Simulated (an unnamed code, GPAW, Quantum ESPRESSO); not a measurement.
# Angle-resolved view of the (100) face of bcc K (4-atom slab), part 7 of 7

How far below the vacuum do the levels of the (100) face of bcc K (4-atom slab) lie, and where along the normal do they sit?

unnamed code, Quantum ESPRESSO 7.5 and GPAW 26.7.0; DFT, LDA, plane-wave PAW, default files, scalar-relativistic (the session's first sound run).

So far, work function, upper face (eV): step 3 (relaxation, LDA) 2.42; step 4 (layer-resolved bands, DOS and potential, LDA) 2.39; step 6 (Quantum ESPRESSO: planar potential) 2.40; step 9 (the same cell in GPAW, LDA, GPAW) 2.39.

### Step 10. GPAW with atomic orbitals

This step: DFT, LDA, PAW datasets of GPAW, numerical atomic orbitals (LCAO), scalar-relativistic (GPAW 26.7.0).

An atomic-orbital basis pays off in large cells; this run shows what it costs in accuracy.

Contents of run.py:

```python
import json
import numpy as np
from ase import Atoms
from ase.parallel import paropen
from gpaw import GPAW, PW, FermiDirac, Mixer, MixerDif, setup_paths

atoms = Atoms(['K', 'K', 'K', 'K'],
              cell=[[5.225, 0.0, 0.0], [0.0, 5.225, 0.0], [0.0, 0.0, 20.8375]],
              scaled_positions=[[1.0, 1.0, 0.677778], [0.5, 0.5, 0.562687], [1.0, 1.0, 0.437313], [0.5, 0.5, 0.322222]],
              pbc=(True, True, True))
params = dict(mode='lcao',
              xc='LDA',
              kpts={'size': (8, 8, 1), 'gamma': True},
              occupations=FermiDirac(0.05),
              nbands=-17,
              maxiter=200,
              txt='gs.txt',
              basis='dzp',
              h=0.2,
              mixer=Mixer(0.05, 8, 80))
atoms.calc = calc = GPAW(**params)
atoms.get_potential_energy()
ef = calc.get_fermi_level()
nk, ns = len(calc.get_ibz_k_points()), calc.get_number_of_spins()
out = dict(free=atoms.get_potential_energy(force_consistent=True), ef=ef, nel=calc.get_number_of_electrons(), cell=atoms.cell[:], frac=atoms.get_scaled_positions(wrap=False),
           eig=[[calc.get_eigenvalues(k, s) for k in range(nk)] for s in range(ns)], forces=atoms.get_forces(apply_constraint=False))
out['v'] = calc.get_electrostatic_potential().mean(axis=(0, 1))
out['site_potential'] = calc.get_atomic_electrostatic_potentials()
dos = calc.dos(shift_fermi_level=False)
e = ef + np.arange(-30, 12, 0.05)
out['e'], out['dos'] = e - ef, dos.raw_dos(e, width=0.15)
kpts = [[0.5, 0.5, 0.0], [0.475, 0.475, 0.0], [0.45, 0.45, 0.0], [0.425, 0.425, 0.0], ..., [0.5, 0.464286, 0.0]]  # list cut here
bands = calc.fixed_density(kpts=kpts, symmetry='off', txt='bands.txt')
out['band_e'] = [[bands.get_eigenvalues(k, s) for k in range(len(kpts))] for s in range(ns)]
bands.write('bands.gpw', mode='all')
with paropen('out.json', 'w') as f:
    json.dump(out, f, default=lambda a: a.tolist())
```

Run with:

```bash
OMP_NUM_THREADS=1 mpirun -n 4 gpaw python run.py > run.log
```

Numbers of over 12 decimals in the logs are rounded to 6 here.

What it wrote:

```text
__  _  _
 | _ |_)|_||  |
 |__||  | ||/\| - 26.7.0

units:  Angstrom and eV
cores:  4
OpenMP: True

Versions:

Paths:

Git-hashes:

OMP_NUM_THREADS: 1

Environment variables:
  GPAW_CPUPY:          False
  GPAW_DEBUG:          False
  GPAW_MPI_BACKEND:    cgpaw
  GPAW_MPI_OPTIONS:    None
  GPAW_NO_C_EXTENSION: False
  GPAW_NO_GPU_MPI:     False
  GPAW_TRACE:          False
  GPAW_USE_GPUS:       False

Input parameters:
  mode=LCAO(),
  basis={'default': 'dzp'},
  h=0.2,
  kpts=MonkhorstPack(size=(8, 8, 1), gamma=True),
  maxiter=200,
  mixer=Pulay(name='pulay', nmaxold=8, beta=0.05, weight=80, sigma=0.015, g_ss=None),
  nbands=-17,
  occupations=Occupations(name='fermi-dirac', width=0.05, fixmagmom=False),
  xc=XC(name='LDA')
    .------------.
   /|            |
  / |            |
 *  |            |
 |  |            |
 |  |            |
 |  |            |
 |  |            |
 |  |            |
 |  |            |
 |  |            |
 K  |            |
 |  |            |
 |  |    K       |
 |  |            |
 |  |            |
[...]
K  |            |
 |  |    K       |
[...]
|  .------------.
 | /            /
 |/            /
 *------------*

Atoms  # Å, Bohr magnetons
|   | symbol |        x |        y |         z |    initial magnetic moments |
|---|--------|----------|----------|-----------|-----------------------------|
| 0 |      K | 5.225000 | 5.225000 | 14.123199 | ( 0.0000,  0.0000,  0.0000) |
| 1 |      K | 2.612500 | 2.612500 | 11.724990 | ( 0.0000,  0.0000,  0.0000) |
| 2 |      K | 5.225000 | 5.225000 |  9.112510 | ( 0.0000,  0.0000,  0.0000) |
| 3 |      K | 2.612500 | 2.612500 |  6.714301 | ( 0.0000,  0.0000,  0.0000) |

Unit cell  # Å
| periodic |        x |        y |         z |   lengths |    angles |
|----------|----------|----------|-----------|-----------|-----------|
|      yes | 5.225000 | 0.000000 |  0.000000 |  5.225000 | 90.000000 |
|      yes | 0.000000 | 5.225000 |  0.000000 |  5.225000 | 90.000000 |
|      yes | 0.000000 | 0.000000 | 20.837500 | 20.837500 | 90.000000 |

Number of symmetries: 8
Symmetry operations  # r_c * U_cc + t_c -> r_c
|   | kind |            matrix            |
|---|------|------------------------------|
| 0 |  E   |  1, 0, 0,  0, 1, 0,  0, 0, 1 |
| 1 |  σ   |  1, 0, 0,  0,-1, 0,  0, 0, 1 |
| 2 |  σ   |  0, 1, 0,  1, 0, 0,  0, 0, 1 |
| 3 |  C4  |  0, 1, 0, -1, 0, 0,  0, 0, 1 |
| 4 |  C4  |  0,-1, 0,  1, 0, 0,  0, 0, 1 |
| 5 |  σ   |  0,-1, 0, -1, 0, 0,  0, 0, 1 |
| 6 |  σ   | -1, 0, 0,  0, 1, 0,  0, 0, 1 |
| 7 |  C2  | -1, 0, 0,  0,-1, 0,  0, 0, 1 |

BZ-sampling:
  Number of BZ points: 64
  Number of IBZ points: 15

  Monkhorst-Pack size: [8, 8, 1]
  Monkhorst-Pack shift: [0.0625, 0.0625, 0.0]

K-points  # in reciprocal-cell coordinates
|     |                                coordinates |     weight |
|-----|--------------------------------------------|------------|
|   0 | (  0.00000000,   0.00000000,   0.00000000) | 0.01562500 |
|   1 | (  0.12500000,   0.00000000,   0.00000000) | 0.06250000 |
|   2 | (  0.12500000,   0.12500000,   0.00000000) | 0.06250000 |
|   3 | (  0.25000000,   0.00000000,   0.00000000) | 0.06250000 |
|   4 | (  0.25000000,   0.12500000,   0.00000000) | 0.12500000 |
|   5 | (  0.25000000,   0.25000000,   0.00000000) | 0.06250000 |
|   6 | (  0.37500000,   0.00000000,   0.00000000) | 0.06250000 |
|   7 | (  0.37500000,   0.12500000,   0.00000000) | 0.12500000 |
|   8 | (  0.37500000,   0.25000000,   0.00000000) | 0.12500000 |
|   9 | (  0.37500000,   0.37500000,   0.00000000) | 0.06250000 |
| ... |                                            |            |
[...]
basis functions: 76
Spin-components: 1 (collinear spins)
Bands:           35
Projectors:      20
Spin-degeneracy: 2
Datatype:        <class 'complex'>

  Storage: CPU
  Wave functions: 638_400 bytes (159_600 per core)

Parallelization:
  kpt:    4
  domain: 1
  band:   1

Density:
  Valence electrons: 36.0
  Components: 1
  Grid points: [ 28  28 104]
  Charge: 0.0  # |e|

Potential:
  Grid points: [ 28  28 104]

species:
  K:
    name:    Potassium
    Z:       19.0
    valence: 9
    core:    10
    charge:  0.0  # [|e|]
    file:    K.LDA.gz
    compensation charges:
      type: gauss
      rc: 0.35  # [Å]
      lmax: 2
    cutoffs:
      filter: 1.91  # [Å]
      core: 1.27  # [Å]
    projectors
    | kind |    occ | energy [eV] | rcut [Å] |
    |------|--------|-------------|----------|
    |   3s |  2.000 |     -35.177 |    1.122 |
    |   4s |  1.000 |      -2.428 |    1.122 |
    |   3p |  6.000 |     -18.839 |    1.106 |
    |    p |        |       8.373 |    1.106 |
    |    d |        |       0.000 |    0.937 |

    LCAO basis set for K:
      Name: dzp
      File: K.dzp.basis.gz
      Number of radial functions: 9
      Number of spherical harmonics: 19
        l=0, rc=4.2656 Bohr: 3s-sz confined orbital
        l=0, rc=13.1094 Bohr: 4s-sz confined orbital
        l=1, rc=5.0312 Bohr: 3p-sz confined orbital
        l=1, rc=16.0000 Bohr: 4p-sz confined orbital
        l=0, rc=2.3594 Bohr: 3s-dz split-valence wave
        l=0, rc=8.1719 Bohr: 4s-dz split-valence wave
        l=1, rc=2.8906 Bohr: 3p-dz split-valence wave
[...]
|---|------|------------------------------|
| 0 |  E   |  1, 0, 0,  0, 1, 0,  0, 0, 1 |
| 1 |  σ   |  1, 0, 0,  0,-1, 0,  0, 0, 1 |
| 2 |  σ   |  0, 1, 0,  1, 0, 0,  0, 0, 1 |
| 3 |  C4  |  0, 1, 0, -1, 0, 0,  0, 0, 1 |
| 4 |  C4  |  0,-1, 0,  1, 0, 0,  0, 0, 1 |
| 5 |  σ   |  0,-1, 0, -1, 0, 0,  0, 0, 1 |
| 6 |  σ   | -1, 0, 0,  0, 1, 0,  0, 0, 1 |
| 7 |  C2  | -1, 0, 0,  0,-1, 0,  0, 0, 1 |

BZ-sampling:
  Number of BZ points: 64
  Number of IBZ points: 15

  Monkhorst-Pack size: [8, 8, 1]
  Monkhorst-Pack shift: [0.0625, 0.0625, 0.0]

K-points  # in reciprocal-cell coordinates
|     |                                coordinates |     weight |
|-----|--------------------------------------------|------------|
[...]
|   6 | (  0.37500000,   0.00000000,   0.00000000) | 0.06250000 |
|   7 | (  0.37500000,   0.12500000,   0.00000000) | 0.12500000 |
|   8 | (  0.37500000,   0.25000000,   0.00000000) | 0.12500000 |
|   9 | (  0.37500000,   0.37500000,   0.00000000) | 0.06250000 |
| ... |                                            |            |
|  14 | (  0.50000000,   0.50000000,   0.00000000) | 0.01562500 |

basis functions: 76
Spin-components: 1 (collinear spins)
Bands:           35
Projectors:      20
Spin-degeneracy: 2
Datatype:        <class 'complex'>

  Storage: CPU
  Wave functions: 638_400 bytes (159_600 per core)

Parallelization:
  kpt:    4
  domain: 1
  band:   1

Density:
  Valence electrons: 36.0
  Components: 1
  Grid points: [ 28  28 104]
  Charge: 0.0  # |e|

Potential:
  Grid points: [ 28  28 104]

species:
  K:
    name:    Potassium
    Z:       19.0
    valence: 9
    core:    10
    charge:  0.0  # [|e|]
    file:    K.LDA.gz
    compensation charges:
      type: gauss
      rc: 0.35  # [Å]
      lmax: 2
    cutoffs:
      filter: 1.91  # [Å]
      core: 1.27  # [Å]
    projectors
    | kind |    occ | energy [eV] | rcut [Å] |
    |------|--------|-------------|----------|
    |   3s |  2.000 |     -35.177 |    1.122 |
    |   4s |  1.000 |      -2.428 |    1.122 |
    |   3p |  6.000 |     -18.839 |    1.106 |
    |    p |        |       8.373 |    1.106 |
    |    d |        |       0.000 |    0.937 |

    LCAO basis set for K:
      Name: dzp
      File: K.dzp.basis.gz
      Number of radial functions: 9
      Number of spherical harmonics: 19
        l=0, rc=4.2656 Bohr: 3s-sz confined orbital
        l=0, rc=13.1094 Bohr: 4s-sz confined orbital
        l=1, rc=5.0312 Bohr: 3p-sz confined orbital
        l=1, rc=16.0000 Bohr: 4p-sz confined orbital
        l=0, rc=2.3594 Bohr: 3s-dz split-valence wave
        l=0, rc=8.1719 Bohr: 4s-dz split-valence wave
        l=1, rc=2.8906 Bohr: 3p-dz split-valence wave
        l=1, rc=10.2812 Bohr: 4p-dz split-valence wave
        l=1, rc=13.1094 Bohr: p-type Gaussian polarization
      Number of RI-basis functions 0

Reference energy: -65362.679942  # eV

eigensolver:
  <gpaw.new.lcao.eigensolver.LCAOEigensolver object at 0xeef552abdd0>
density mixing:
  Pulay-Mixer
  Linear mixing parameters: 0.05
  Old densities: 8
  Fourier metric: weight=80, sigma=0.015

occupation numbers:
  Fermi-Dirac:
    width: 0.0500  # eV

FastPoissonSolver using
    Stencil: 6*3+1=19 point O(h^6) finite-difference Laplacian
    FFT axes: [np.int64(0), np.int64(1), np.int64(2)]
    FST axes: []

xc functional:
  name: None
interpolation: tri-quintic # 5. degree polynomial

convergence criteria:
- Maximum [total energy] change in last 3 cyles: 0.0005 eV / valence electron
- Maximum integral of absolute [dens]ity change: 0.0001 electrons / valence electron
- Maximum integral of absolute [eigenst]ate change: 4e-08 eV^2 / valence electron
maximum number of iterations: 200

SCF iterations
|iter     |      energy | eigst |  dens |
|---------|-------------|-------|-------|
|iter:   1|   -4.045830 |      c|       |
|iter:   2|   -3.958264 |      c| -1.33 |
|iter:   3|   -3.743668 |      c| -1.39 |
|iter:   4|   -3.651754 |      c| -1.66 |
|iter:   5|   -3.646043 |      c| -2.00 |
|iter:   6|   -3.647990c|      c| -2.09 |
|iter:   7|   -3.647997c|      c| -3.05 |
|iter:   8|   -3.647965c|      c| -3.24 |
|iter:   9|   -3.647971c|      c| -4.03c|

Converged in 9 steps
Energy contributions relative to reference atoms: (reference = -65362.679942)

Energy contributions:
  Kinetic:           7.121101
  Coulomb:          -6.450159
  Zero:              0.135966
  External:          0.000000
  Xc:               -4.443173
  Entropy:          -0.023411
  Spinorbit:         0.000000
  ----------------------------
  Free energy:      -3.659676
  Extrapolated:     -3.647971

dipole moment: (37.912789, 37.912789, 0.000000)  # |e|*Ang

Fermi level: -0.574
Eigenvalues  # (at kpt = [0.000, 0.000, 0.000])
| band index |      eig [eV] | occ [0-2] |
|------------|---------------|-----------|
|          0 |       -32.857 |     2.000 |
|        ... |               |           |
|         11 |       -16.268 |     2.000 |
|         12 |       -16.268 |     2.000 |
|         13 |       -16.249 |     2.000 |
|         14 |       -16.240 |     2.000 |
|         15 |       -16.240 |     2.000 |
|         16 |        -2.761 |     2.000 |
|         17 |        -2.014 |     2.000 |
|         18 |        -0.909 |     1.998 |
|         19 |         0.162 |     0.000 |
[...]
|         23 |         3.026 |     0.000 |
|         24 |         3.477 |     0.000 |
|         25 |         3.477 |     0.000 |
|         26 |         3.629 |     0.000 |
|        ... |               |           |
|         34 |         6.798 |     0.000 |

No gap
No difference between direct/indirect transitions

Forces  # eV/Ang
|       x |       y |        z |
|---------|---------|----------|
| 0.00000 | 0.00000 |  0.03239 |  # K    0
| 0.00000 | 0.00000 | -0.05137 |  # K    1
| 0.00000 | 0.00000 |  0.05137 |  # K    2
| 0.00000 | 0.00000 | -0.03239 |  # K    3


Max RSS: 469.129  # MiB
```

Numbers from this step:

| Item | Value |
| --- | --- |
| free energy | -3.660 eV |
| Fermi energy | -0.5742 eV |
| work function, upper face | 2.378 eV |
| work function, lower face | 2.378 eV |
| DOS at the Fermi level | 2.981 states/eV/cell |

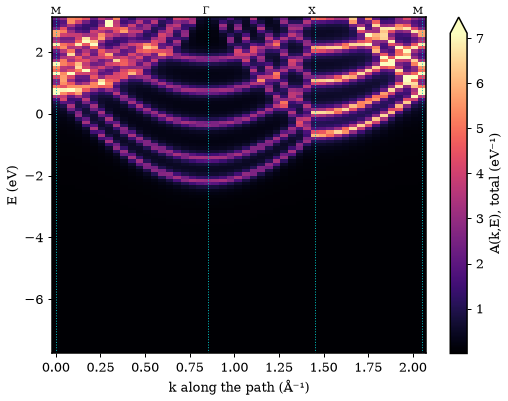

A(k,E), total over k along the path and E. Zero: Fermi level.

Peaks of A(k,E) at the labelled points: for each region the eleven nearest the zero at most, each over 6 % of that point's highest, and the highest may be left out; weight and spread sum the levels within three half widths or 0.3 eV, so near peaks share levels. Peaks of the spectral function, the first 40 of 44 rows:

| point | weight on | E (eV) | A (1/eV) | weight near the peak | rms spread of levels (eV) |
| --- | --- | --- | --- | --- | --- |
| M | total | 0.74 | 12.38 | 4 | 0.024 |
| M | total | 1.3 | 7.547 | 4 | 0.146 |
| M | total | 1.58 | 7.455 | 4 | 0.146 |
| M | total | 2.22 | 7.095 | 2 | 0 |
| M | total | 2.6 | 7.043 | 2 | 0 |
| M | top | 0.74 | 1.835 | 0.569 | 0.024 |
| M | top | 1.3 | 2.548 | 1.453 | 0.146 |
| M | top | 1.58 | 2.777 | 1.453 | 0.146 |
| M | top | 2.22 | 2.569 | 0.724 | 0 |
| M | top | 2.6 | 2.741 | 0.788 | 0 |
| M | middle | 0.74 | 4.73 | 1.565 | 0.024 |
| M | middle | 1.28 | 0.537 | 0.103 | 0 |
| M | middle | 1.58 | 0.419 | 0.187 | 0.145 |
| M | middle | 2.22 | 1.613 | 0.476 | 0 |
| M | middle | 2.6 | 1.156 | 0.323 | 0 |
| Γ | total | -2.18 | 3.245 | 1 | 0 |
| Γ | total | -1.44 | 3.279 | 1 | 0 |
| Γ | total | -0.34 | 3.251 | 1 | 0 |
| Γ | total | 0.74 | 3.257 | 1 | 0 |
| Γ | total | 1.76 | 3.25 | 1 | 0 |
| Γ | top | -2.18 | 0.513 | 0.154 | 0 |
| Γ | top | -1.44 | 1.135 | 0.35 | 0 |
| Γ | top | -0.34 | 1.14 | 0.352 | 0 |
| Γ | top | 0.74 | 1.104 | 0.34 | 0 |
| Γ | top | 1.76 | 1.103 | 0.341 | 0 |
| Γ | middle | -2.18 | 1.123 | 0.352 | 0 |
| Γ | middle | -0.34 | 0.78 | 0.243 | 0 |
| Γ | middle | 0.74 | 0.199 | 0.058 | 0 |
| Γ | middle | 1.76 | 0.426 | 0.13 | 0 |
| X | total | -0.66 | 6.525 | 2 | 0 |
| X | total | 0.04 | 6.532 | 2 | 0 |
| X | total | 1.06 | 6.52 | 2 | 0 |
| X | total | 2.1 | 6.497 | 2 | 0 |
| X | total | 3.12 | 6.405 | 2 | 0 |
| X | top | -0.66 | 1.083 | 0.322 | 0 |
| X | top | 0.04 | 2.329 | 0.721 | 0 |
| X | top | 1.06 | 2.299 | 0.706 | 0 |
| X | top | 2.1 | 2.334 | 0.719 | 0 |
| X | top | 3.12 | 2.273 | 0.71 | 0 |
| X | middle | -0.66 | 2.172 | 0.679 | 0 |

The planar mean, electrostatic potential oscillates, so the rows of the table below give means over windows of 2 Å about each position, cut where the curve ends. Its maxima inside the range that stand out by 2 % of the span (Å: eV): 7.9: 0.610, 10.4: 0.965, 12.9: 0.610. Its minima: 6.7: -4.84, 9.1: -4.67, 11.7: -4.67, 14.1: -4.84.

From the Fermi level. Table of planar mean, electrostatic potential by z; means over each step:

| z (Å) | planar mean, electrostatic potential (eV) |
| --- | --- |
| 0 | 2.38 |
| 2 | 2.37 |
| 4 | 2.22 |
| 6 | -0.966 |
| 8 | -0.864 |
| 10 | -0.772 |
| 12 | -1.71 |
| 14 | -1.84 |
| 16 | 1.81 |
| 18 | 2.36 |
| 20 | 2.38 |

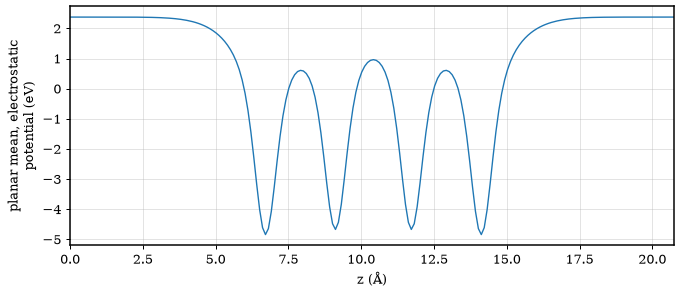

Planar mean, electrostatic potential against z.

The DOS has structure finer than the step of the table below, so its rows give means over 1 eV, whole bins alone (the curve runs from -17.4 to 3.7 eV). Peaks (eV: height): -15.7: 46.7, 2.2: 7.64.

The DOS by E, zero at the Fermi level; means over each step:

| E (eV) | DOS (states/eV/cell) |
| --- | --- |
| -16 | 23.4 |
| -15 | 0.628 |
| -14 | 0 |
| -13 | 0 |
| -12 | 0 |
| -11 | 0 |
| -10 | 0 |
| -9 | 0 |
| -8 | 0 |
| -7 | 0 |
| -6 | 0 |
| -5 | 0 |
| -4 | 0 |
| -3 | 1.0e-4 |
| -2 | 0.700 |
| -1 | 2.08 |
| 0 | 3.19 |
| 1 | 4.32 |
| 2 | 5.38 |
| 3 | 5.60 |

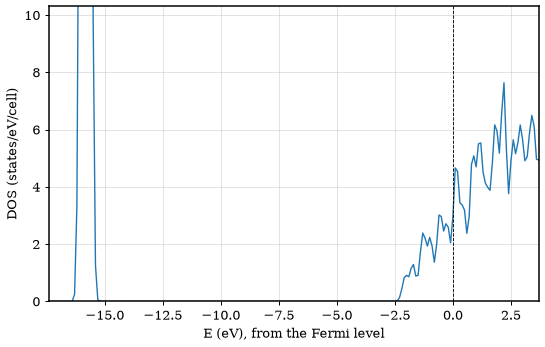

DOS, plotted against E. The peaks of deep states run off the scale.

Levels are drawn here with a half width of 0.1 eV, so heights of A(k,E) don't compare between steps with other widths.

### Step 11. One cell, several programs

Same cell, functional and SCF mesh; potentials, basis and cutoffs are each program's own. Levels count from each run's own zero. The LCAO run uses a double-zeta polarised basis, which isn't converged: its levels can miss those of plane waves by tenths of an eV or more, filled ones included.

| quantity | unnamed code | QE | GPAW | GPAW LCAO |
| --- | --- | --- | --- | --- |
| work function, upper face (eV) | 2.39 | 2.40 | 2.39 | 2.38 |
| level at M (eV) | 0.54 | 0.54 | 0.54 | 0.71 |
| level at M (eV) | 0.76 | 0.77 | 0.76 | 0.76 |
| level at M (eV) | 1.21 | 1.22 | 1.21 | 1.29 |
| level at M (eV) | 1.28 | 1.28 | 1.27 | 1.29 |
| level at Γ (eV) | -1.36 | -1.36 | -1.36 | -1.44 |
| level at Γ (eV) | -0.31 | -0.31 | -0.31 | -0.34 |
| level at Γ (eV) | 0.67 | 0.67 | 0.67 | 0.74 |
| level at Γ (eV) | 1.44 | 1.45 | 1.44 | - |
| level at X (eV) | -0.60 | -0.60 | -0.60 | -0.66 |
| level at X (eV) | 0.03 | 0.03 | 0.03 | 0.03 |
| level at X (eV) | 0.99 | 0.99 | 0.99 | 1.06 |
| level at X (eV) | 1.81 | 1.81 | 1.81 | 2.10 |

### Step 12. Outcome

```json
{
  "work function": "2.39 eV"
}
```

What this shows: The Fermi level of the (100) face of bcc K (4-atom slab) lies 2.39 eV below the vacuum. At 21.2 eV the valence spectrum has its highest listed peaks within 10.8 eV at 0.5 eV (K 4s) and 0.9 eV (K 4s). At 1486.7 eV the valence spectrum has its highest listed peaks within 13 eV at 0.5 eV (K 4s) and 1.0 eV (K 4s), and the deeper K 3p line at 15.8 eV is higher still (without the spin–orbit splitting that a measurement shows). The shell named is the one with most of the intensity, cross sections included, not always the one with most states there. The plane-wave programs agree on the work function, upper face to 0.01 eV. Over the 12 levels in this table, those of QE differ from the unnamed code's by 0.001 eV on average and 0.003 eV at most, matching each to the nearest level within 0.3 eV. Over the 12 levels in this table, those of GPAW differ from the unnamed code's by 0.001 eV on average and 0.004 eV at most, matching each to the nearest level within 0.3 eV. Over the 11 levels in this table, those of GPAW LCAO differ from the unnamed code's by 0.078 eV on average and 0.283 eV at most, matching each to the nearest level within 0.3 eV; 1 of 12 found no partner that near. Small or evenly spaced maxima in the DOS and spectra can be ripples of the k-mesh or the slab's few quantum-well levels. The slab's own atoms span 7.4 Å, so bulk bands appear as a few quantum-well levels, and states of the two faces can mix.

[Logs are printed without paths, hosts, clocks, repeated set-up lines and the standing remarks that a program may print on its own settings, such as how far it seeks lower states.]

[Hosts, paths, dates, database ids (printed as entryN), source tags and the programs' standing remarks are cut or masked in the printed files.]

[Maps of the electrostatic potential energy from the unnamed code leave out the sawtooth potential of an applied field or a dipole correction, so their vacuum need not be flat; work functions include it.]
